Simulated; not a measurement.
# C3H7ClSi: single-point calculation

The run: single-point calculation of C3H7ClSi, SMILES C[SiH]1CC1Cl. Method and program: RKS B2PLYP (frozen core)/def2-TZVPP.

The geometry comes from this level: PBE0-D4/def2-TZVP.

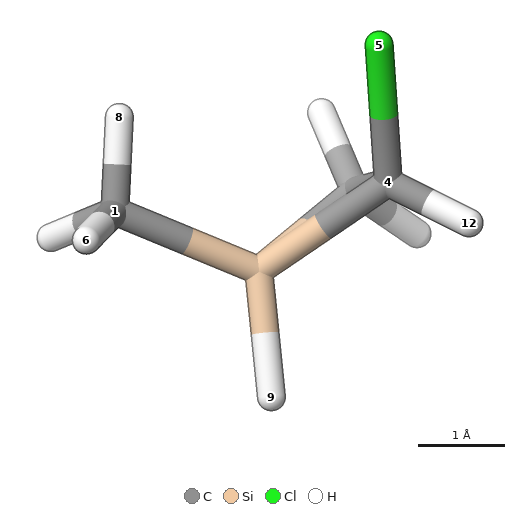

**Figure 1.** The structure (stick view, seen at a tilt; atoms are numbered from 1 in the order of the input). Bond lengths as drawn: C–C 1.54 Å, C–Cl 1.77 Å, C–H 1.08 to 1.09 Å, C–Si 1.85 to 1.86 Å and H–Si 1.48 Å.

### Input file
```yaml
crystal:
  periodic: [false, false, false]
  atoms:
    - {symbol: C, position_ang: [-1.776588, -0.097610, 0.500569]}
    - {symbol: Si, position_ang: [0.059361, -0.089242, 0.768408]}
    - {symbol: C, position_ang: [1.180789, -0.753017, -0.546646]}
    - {symbol: C, position_ang: [1.150298, 0.781537, -0.451048]}
    - {symbol: Cl, position_ang: [0.487410, 1.652051, -1.836741]}
    - {symbol: H, position_ang: [-2.254003, 0.702378, 1.070641]}
    - {symbol: H, position_ang: [-2.218002, -1.048294, 0.806948]}
    - {symbol: H, position_ang: [-1.988569, 0.061721, -0.558494]}
    - {symbol: H, position_ang: [0.518476, -0.125551, 2.175801]}
    - {symbol: H, position_ang: [0.706211, -1.162554, -1.433889]}
    - {symbol: H, position_ang: [2.135318, -1.222403, -0.330142]}
    - {symbol: H, position_ang: [2.076400, 1.245783, -0.131405]}
basis:
  gaussian: {orbitals: def2-TZVPP}
hamiltonian: {xc: {name: B2PLYP}}
```

Run on 4 threads of Arm Neoverse V1, 23 GiB of memory available, shared host.

Launch command:
```bash
dft run in.yaml --threads 4 --pin off --events-out ev --progress --plain --max-ram 10444MiB
```

### Log
```
Functional definition: B2PLYP
  name "B2PLYP"
  cite "Grimme, J. Chem. Phys. 124, 034108 (2006) doi:10.1063/1.2148954"
  cite "Becke, Phys. Rev. A 38, 3098 (1988) doi:10.1103/PhysRevA.38.3098"
  cite "Lee, Yang & Parr, Phys. Rev. B 37, 785 (1988) doi:10.1103/PhysRevB.37.785"
  parameter a = 0.53
  parameter c = 0.27
  exchange = (1 - a)*b88_x + a*exact_x
  correlation = (1 - c)*lyp_c + c*(mp2_os + mp2_ss)
1587 factors; integrals over basis functions are off by at most 1.2e-3 eV
mean field evaluation 1: about -23602.1368 eV, gradient 5.5e1 eV
mean field evaluation 2: about -23602.3093 eV, gradient 5.5e1 eV
mean field evaluation 4: about -23609.1455 eV, gradient 6.9e0 eV
mean field evaluation 8: about -23609.2559 eV, gradient 5.0e-1 eV
mean field evaluation 16: about -23609.2565 eV, gradient 1.6e-4 eV
mean field -23609.25653391 eV, -867.6241746925 hartree, gradient 1.4e-6 eV, S^2 0.000000; 0 other end points of the search recorded, 0 dependent functions left out
13 core orbitals not correlated: weight in the atoms' cores, before any rotation towards them, 1.000 or more for the frozen orbitals, at most 0.000 for the correlated occupied ones
reference -23609.25672086 eV, -867.6241815628 hartree; 15, 15 occupied and 247, 247 virtual orbitals, 1587 factors
second order -27.41609979 eV of doubles, -0.00000000 eV of singles
Total energy: -23616.65906781 eV, -867.8962127955 hartree
```

### Results in brief

```tsv
quantity	value
outcome	converged
total energy	−23616.6591 eV
mean-field energy	−23609.2567 eV
SCF solution under orbital rotations	stable
wall time	7 s (CPU time 26 s)
peak memory	0.77 GiB
```
